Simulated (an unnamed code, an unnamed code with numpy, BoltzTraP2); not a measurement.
# LiF (Griceite): band edges, effective masses and transport, part 2 of 2

How do electrons and holes move in LiF (Griceite)? Find the band edges, their curvature and the transport coefficients against doping.

unnamed code; DFT LDA, scalar-relativistic, plane waves, PAW.

So far, gap (eV): step 7 (curvature at the band edges) 8.84.

**8. Transport from the interpolated bands**

Boltzmann transport with one relaxation time: doping only moves the chemical potential, and τ drops out of the Seebeck and Hall coefficients.

This step: DFT LDA, scalar-relativistic, plane waves, PAW (unnamed code with numpy post-processing).

This step gave:

* hole density-of-states mass at 300 K: 20.2 m_e, all valleys
* electron density-of-states mass at 300 K: 0.905 m_e, all valleys; rough where light
* gap used: 8.841 eV

Rigid bands, constant relaxation time; rows that the mesh does not resolve are left out; x, y and z agree. Transport, by row, the first 40 of 48 rows:

```csv
T (K),"doping (cm^-3, + holes)",mu - E_VBM (eV),S x (uV/K),sigma/tau x (1/(Ω m s)),kappa_e/tau x (W/(m K s)),S² sigma/tau x (W/(m K² s)),"R_H, B along z (cm³/C)",Lorenz number (1e-8 V²/K²),conductivity mass (m_e),minority/majority carriers,mean S with tau ~ 1/DOS (uV/K)
300,-1.00e21,9.219,-28.6,2.74e19,1.98e14,2.24e10,-0.0062,2.41,1.03,3.10e-155,-15.7
300,-3.00e20,9.014,-59.9,8.82e18,6.07e13,3.17e10,-0.0208,2.3,0.959,2.80e-151,-37.8
300,-1.00e20,8.92,-114.8,3.02e18,1.89e13,3.99e10,-0.0623,2.08,0.932,3.20e-149,-83.8
300,-3.00e19,8.862,-199.6,9.08e17,5.30e12,3.62e10,-0.208,1.94,0.931,1.00e-147,-159.1
300,-1.00e19,8.826,-287.5,3.03e17,1.72e12,2.50e10,-0.626,1.89,0.93,1.20e-146,-242.2
300,-3.00e18,8.792,-388.6,9.09e16,5.11e11,1.37e10,-2.09,1.87,0.93,1.50e-145,-341.3
300,-1.00e18,8.762,-482.5,3.03e16,1.70e11,7.06e9,-6.27,1.87,0.93,1.40e-144,-434.6
300,-1.00e17,8.703,-680.6,3.03e15,1.70e10,1.40e9,-62.7,1.87,0.93,1.40e-142,-632.4
300,1.00e17,0.2593,1047,8.58e14,4.25e9,9.40e8,38.5,1.65,3.28,1.40e-142,1022
300,1.00e18,0.1998,848.3,8.58e15,4.25e10,6.17e9,3.85,1.65,3.28,1.40e-144,824.1
300,3.00e18,0.1714,753.6,2.57e16,1.28e11,1.46e10,1.28,1.65,3.28,1.60e-145,729.4
300,1.00e19,0.1402,649.9,8.58e16,4.25e11,3.62e10,0.385,1.65,3.28,1.40e-146,625.7
300,3.00e19,0.1117,555.3,2.57e17,1.28e12,7.93e10,0.128,1.65,3.29,1.60e-147,531.1
300,1.00e20,0.0802,451.7,8.57e17,4.26e12,1.75e11,0.0384,1.66,3.29,1.40e-148,427.7
300,3.00e20,0.0508,357.6,2.56e18,1.29e13,3.28e11,0.0128,1.67,3.3,1.50e-149,334
300,1.00e21,0.0161,256,8.47e18,4.38e13,5.55e11,0.0038,1.72,3.33,1.20e-150,233.3
600,-1.00e21,9.213,-56.2,2.72e19,3.76e14,8.58e10,-0.00619,2.3,1.04,2.20e-77,-32.1
600,-3.00e20,9.002,-111.8,8.69e18,1.10e14,1.09e11,-0.0208,2.11,0.972,4.30e-75,-77
600,-1.00e20,8.894,-186.4,2.96e18,3.46e13,1.03e11,-0.0623,1.95,0.951,1.10e-73,-145.4
600,-3.00e19,8.812,-282.3,8.95e17,1.00e13,7.13e10,-0.208,1.87,0.944,1.70e-72,-237.4
600,-1.00e19,8.75,-374.6,2.99e17,3.31e12,4.19e10,-0.624,1.84,0.943,1.70e-71,-328.2
600,-3.00e18,8.685,-477.5,8.97e16,9.88e11,2.05e10,-2.08,1.84,0.942,2.00e-70,-430.5
600,-1.00e18,8.628,-571.9,2.99e16,3.29e11,9.78e9,-6.24,1.83,0.942,1.80e-69,-524.8
600,-1.00e17,8.509,-770.3,2.99e15,3.29e10,1.77e9,-62.4,1.83,0.942,1.80e-67,-723
600,1.00e17,0.5626,1127,8.19e14,8.34e9,1.04e9,36,1.7,3.44,1.80e-67,-
600,1.00e18,0.4435,928.6,8.19e15,8.34e10,7.06e9,3.6,1.7,3.44,1.80e-69,897.7
600,3.00e18,0.3867,833.9,2.46e16,2.50e11,1.71e10,1.2,1.7,3.44,2.00e-70,803
600,1.00e19,0.3244,730.1,8.19e16,8.34e11,4.36e10,0.36,1.7,3.44,1.80e-71,699.3
600,3.00e19,0.2675,635.5,2.46e17,2.50e12,9.92e10,0.12,1.7,3.44,2.00e-72,604.6
600,1.00e20,0.205,531.8,8.18e17,8.35e12,2.31e11,0.036,1.7,3.44,1.80e-73,501
600,3.00e20,0.1473,437.4,2.45e18,2.51e13,4.69e11,0.012,1.71,3.45,2.00e-74,406.6
600,1.00e21,0.0822,334.7,8.16e18,8.43e13,9.13e11,0.00358,1.72,3.45,1.70e-75,303.8
900,-1.00e21,9.202,-82.1,2.69e19,5.33e14,1.82e11,-0.00619,2.2,1.05,2.60e-51,-49.2
900,-3.00e20,8.979,-152.3,8.54e18,1.54e14,1.98e11,-0.0207,2.01,0.99,1.60e-49,-110.7
900,-1.00e20,8.852,-234.6,2.90e18,4.96e13,1.60e11,-0.0623,1.9,0.971,2.40e-48,-188.9
900,-3.00e19,8.743,-333.8,8.76e17,1.46e13,9.76e10,-0.208,1.85,0.965,3.30e-47,-285.9
900,-1.00e19,8.653,-427.1,2.93e17,4.84e12,5.34e10,-0.624,1.84,0.963,3.10e-46,-378.6
900,-3.00e18,8.558,-530.4,8.78e16,1.45e12,2.47e10,-2.08,1.83,0.962,3.60e-45,-481.6
900,-1.00e18,8.472,-624.9,2.93e16,4.83e11,1.14e10,-6.24,1.83,0.962,3.20e-44,-576
900,-1.00e17,8.294,-823.2,2.93e15,4.82e10,1.98e9,-62.4,1.83,0.962,3.20e-42,-774.4
```

Mean of the diagonal. Table of Seebeck coefficient by p-type doping:

```csv
p-type doping (cm^-3),300 K (μV/K),600 K (μV/K),900 K (μV/K)
1.0e17,1047,1127,1172
1.0e18,848,929,974
3.0e18,754,834,879
1.0e19,650,730,775
3.0e19,555,636,680
1.0e20,452,532,577
3.0e20,358,437,482
1.0e21,256,335,379
```

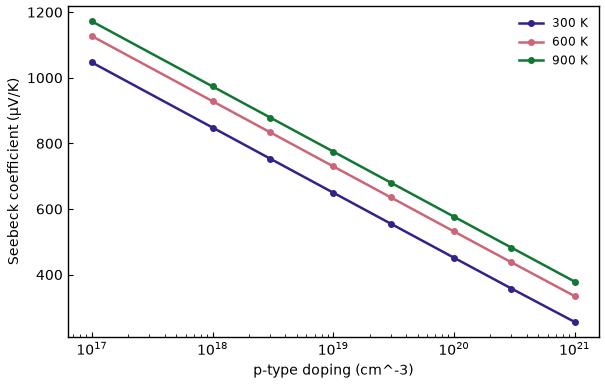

Seebeck coefficient, plotted against p-type doping.

Table of density of states by energy, zero at the valence-band maximum; read off at these points:

```csv
energy (eV),density of states (states/eV/cell)
-1.50,1.50
-1.00,1.96
-0.50,3.49
-0.26,3.72
0.00,0.715
0.50,0
1.00,0
1.50,0
2.00,0
2.50,0
3.00,0
3.50,0
4.00,0
4.50,0
5.00,0
5.50,0
6.00,0
6.50,0
7.00,0
7.50,0
8.00,0
8.50,0
9.00,0.0405
9.50,0.106
10.00,0.183
```

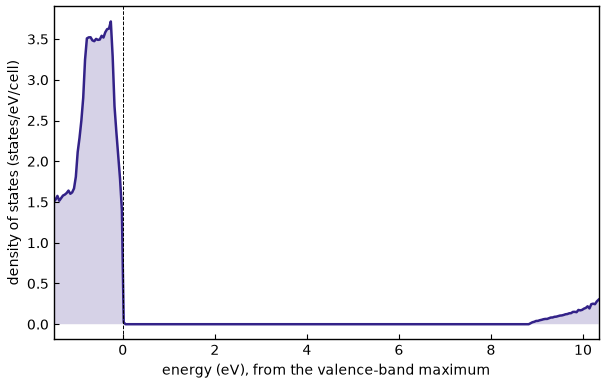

Density of states, plotted against energy.

Settings: bands on 24×24×24 points, 2526 star functions (5 a point), sums on 120×120×120; no shift of the gap.

The thermal density-of-states mass of electrons, 0.91 mₑ, agrees with 0.9 mₑ from the curvature and the valley count.

**9. BoltzTraP2**

BoltzTraP2 reads the same dense bands, as an independent check.

This step: DFT LDA, scalar-relativistic, plane waves, PAW; rigid bands, constant relaxation time (BoltzTraP2 26.3.1).

Launch:

```console
btp2 -vv -n 4 interpolate -m 5 -e -0.23 -E 0.23 boltztrap.boltztrap
btp2 -vv -n 4 integrate interpolation.bt2 250:800:250
```

Numbers of over 12 decimals in the logs are rounded to 6 here.

What it wrote:

```text
[... loader messages cut ...]
INFO    │ successfully loaded a VASP calculation
INFO    │ Fermi energy: 0.183863
INFO    │ Number of independent second-order linear response tensors: 1
INFO    │ Nvalence (before BANDANA) = 10.0
INFO    │ BANDANA output
INFO    │ 2 -0.092733 0.021346 True
INFO    │ 3 -0.057541 0.021346 True
INFO    │ 4 -0.016423 0.021397 True
INFO    │ 5 0.346328 0.559798 True
INFO    │ Nvalence (after BANDANA chops off low and high lying bands) = 6.0
INFO    │ there are 413 irreducible k points in the input
INFO    │ 2065 irreducible k points have been requested
INFO    │ 48 unique rotations
INFO    │ 99120 total k points in the sphere
INFO    │ 2389 irreducible k points have been generated
INFO    │ the interpolation took 1.37 s
INFO    │ about to save the results to <dir>
INFO    │ saving the results took 0.109 s
INFO    │ successfully loaded a BT2 calculation
INFO    │ Fermi energy: 0.183863
INFO    │ sucessfully loaded interpolation.bt2
INFO    │ rebuilding the bands took 0.753 s
INFO    │ computing the DOS took 0.449 s
INFO    │ smoothing the DOS took 0.00077 s
INFO    │ Temperatures: [250. 500. 750.]
INFO    │ Fermi level from DFT: 0.183863
INFO    │ Refined Fermi level: 0.183875
INFO    │ Intrinsic chemical potential for each T: [0.18387459 0.18387459 0.18387459]
INFO    │ Chemical potentials: [-0.07070984 -0.07031422 -0.0699186  ...  0.53657393  0.53696956
INFO    │   0.53736518]
INFO    │ computing the FD moments took 0.579 s
INFO    │ trace output file: interpolation.trace
INFO    │ conductivity/seebeck output file: interpolation.condtens
INFO    │ Hall coefficient output file: interpolation.halltens
INFO    │ JSON output file: interpolation.btj
```

Wall time 7 s (4 threads of Arm Neoverse V2, shared host); peak memory 0.55 GiB.

Resolved: 1.6 or more steps of the interpolation mesh to the thermal or Fermi wavevector, and some 400 points in the thermal shell; interpolated between the rows of .condtens and .halltens to the stated doping; x, y and z agree. Transport, by row:

```csv
T (K),"doping (cm^-3, + holes)",mu - E_VBM (eV),S x (uV/K),sigma/tau x (1/(Ω m s)),kappa_e/tau x (W/(m K s)),"R_H xyz, B along z (cm³/C)",resolved by the mesh
250,-1.00e21,9.219,-22.6,2.73e19,1.64e14,-0.00622,yes
250,-3.00e20,9.016,-52.1,8.67e18,5.20e13,-0.0212,yes
250,-1.00e20,8.923,-98.9,3.12e18,1.59e13,-0.0606,no
250,-3.00e19,8.869,-183.1,9.17e17,4.51e12,-0.207,no
250,-1.00e19,8.836,-268.1,3.01e17,1.48e12,-0.63,yes
250,-1.00e18,8.783,-461,3.00e16,1.47e11,-6.34,yes
250,1.00e18,0.1617,827.6,8.71e15,3.52e10,3.89,yes
250,1.00e19,0.112,629.5,8.71e16,3.57e11,0.388,yes
250,3.00e19,0.0883,534.9,2.61e17,1.07e12,0.129,yes
250,1.00e20,0.0619,431.5,8.69e17,3.59e12,0.0387,yes
250,3.00e20,0.0372,337.6,2.60e18,1.08e13,0.0128,yes
250,1.00e21,0.0074,236.6,8.57e18,3.70e13,0.0038,yes
500,-1.00e21,9.215,-45.8,2.72e19,3.20e14,-0.00623,yes
500,-3.00e20,9.007,-96.3,8.71e18,9.49e13,-0.0208,yes
500,-1.00e20,8.905,-165.3,3.01e18,2.95e13,-0.0618,yes
500,-3.00e19,8.832,-260.2,9.09e17,8.40e12,-0.206,yes
500,-1.00e19,8.779,-352.2,3.03e17,2.76e12,-0.62,yes
500,-1.00e18,8.677,-549.3,3.03e16,2.73e11,-6.2,yes
500,1.00e18,0.3596,906.7,8.29e15,6.92e10,3.66,yes
500,1.00e19,0.2603,708.8,8.29e16,7.06e11,0.366,yes
500,3.00e19,0.2129,614.2,2.49e17,2.12e12,0.122,yes
500,1.00e20,0.1607,510.6,8.29e17,7.09e12,0.0366,yes
500,3.00e20,0.1125,416.2,2.48e18,2.14e13,0.0122,yes
500,1.00e21,0.0575,313.7,8.25e18,7.20e13,0.00364,yes
750,-1.00e21,9.208,-69,2.70e19,4.58e14,-0.00621,yes
750,-3.00e20,8.992,-133.3,8.62e18,1.32e14,-0.0208,yes
750,-1.00e20,8.875,-212.2,2.94e18,4.22e13,-0.0621,yes
750,-3.00e19,8.78,-310.3,8.90e17,1.23e13,-0.207,yes
750,-1.00e19,8.704,-403.3,2.97e17,4.07e12,-0.621,yes
750,-1.00e18,8.553,-601,2.98e16,4.04e11,-6.21,yes
750,1.00e18,0.5727,953.5,8.06e15,9.66e10,3.53,yes
750,1.00e19,0.4238,755.6,8.06e16,9.85e11,0.352,yes
750,3.00e19,0.3527,660.9,2.42e17,2.96e12,0.117,yes
750,1.00e20,0.2747,557.3,8.06e17,9.88e12,0.0352,yes
750,3.00e20,0.2029,462.8,2.42e18,2.97e13,0.0117,yes
750,1.00e21,0.1224,359.8,8.04e18,9.95e13,0.00351,yes
```

**10. Outcome**

```yaml
gap: 8.841 eV, indirect
valence_band_maximum: Γ–K at 0.19
conduction_band_minimum: Γ
electron_masses_m: 0.9, 0.9, 0.9
hole_valleys: 12
hole_masses_along_100_from_the_top_branch_down_m: 3.98
hole_masses_along_111_from_the_top_branch_down_m: 1.62
seebeck_coefficient_at_300_k_n_type_1e19_cm_minus3_x_y_z: -288, -288, -288 µV/K
seebeck_coefficient_at_300_k_p_type_1e19_cm_minus3_x_y_z: 650, 650, 650 µV/K
```

What this shows: LiF (Griceite) has an indirect gap of 8.84 eV at this level, from Γ–K at 0.19 to Γ, with conductivity masses of 0.9 mₑ (from the curvature) for electrons and 3.3 mₑ (thermal average) for holes. The conduction valley is nearly isotropic. At 1e20 cm⁻³ and 300 K the power factor over τ is larger for holes, by a factor of 4.4; equal relaxation times are assumed, which favours heavy bands. Between 1e17 and 1e18 cm⁻³ the Seebeck coefficient of holes falls by 198 µV/K, the (k/e) ln 10 = 198 µV/K a decade of a non-degenerate gas. Holes in wide-gap halides tend to trap themselves and hop, and such crystals are hard to dope, so the p-type rows are formal. Semilocal functionals usually give gaps that are too small, and light masses that are too light along with them. The cell is held at the given size, where this functional leaves a pressure of -6.5 GPa; gaps, masses and elastic constants belong to that cell. Heavy hole masses rest on level differences of a few meV, which the changing plane-wave count disturbs at this cutoff; they can be off by a quarter.

[Launcher and loader lines and one remark on files are left out of these logs.]

[Logs are printed without paths, hosts, clocks, repeated set-up lines and the standing remarks that a program may print on its own settings, such as how far it seeks lower states.]

[Hosts, paths, dates, database ids (printed as entryN), source tags and the programs' standing remarks are cut or masked in the printed files.]
